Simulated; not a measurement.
# Lattice vibrations of HfS₂ along high-symmetry lines

HfS₂ in the trigonal space group P3̄m1; a = 3.593 Å and c = 5.946 Å. The phonons were computed with PBEsol by linear response on a 3 × 3 × 2 mesh of wavevectors (a plane-wave cutoff of 420 eV and 9 × 9 × 6 k-points), at the computed lattice constants. The density of states beside it is slightly smoothed.

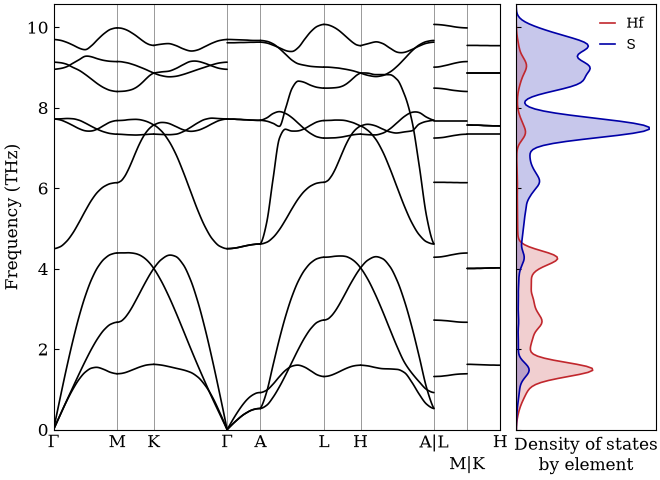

**What do the slopes of the acoustic branches at Γ tell?** The slopes of the acoustic branches next to Γ give speeds of sound towards M of 2.2 km/s for the two transverse waves and 4.7 km/s for the longitudinal one.

**How many atoms does the primitive cell hold, judging by the number of branches?** Three: there are 9 branches, three for each atom.

**Which of the acoustic branches coincide along a line from Γ?** Along Γ–A, for example, the two lowest branches coincide: they are the transverse acoustic pair, which reaches 0.52 THz at A.

**What is the highest frequency on the path, in THz and in meV?** 10.07 THz, which is 41.6 meV.

In the lowest 30 % of the frequency range Hf has 86 % of the density of states, in the highest quarter S has 93 %.

Its layers are held together partly by dispersion forces, which PBEsol leaves out, so spacings and soft modes between them are uncertain.

Run time: 16 s on 1 × NVIDIA GB200 (shared by up to 2 runs) with 18 threads of Arm Neoverse V2, shared host (DFPT phonons, PBEsol, HfS2, 3 atoms, k-mesh 9×9×6, cutoff 420 eV, q-mesh 3×3×2).
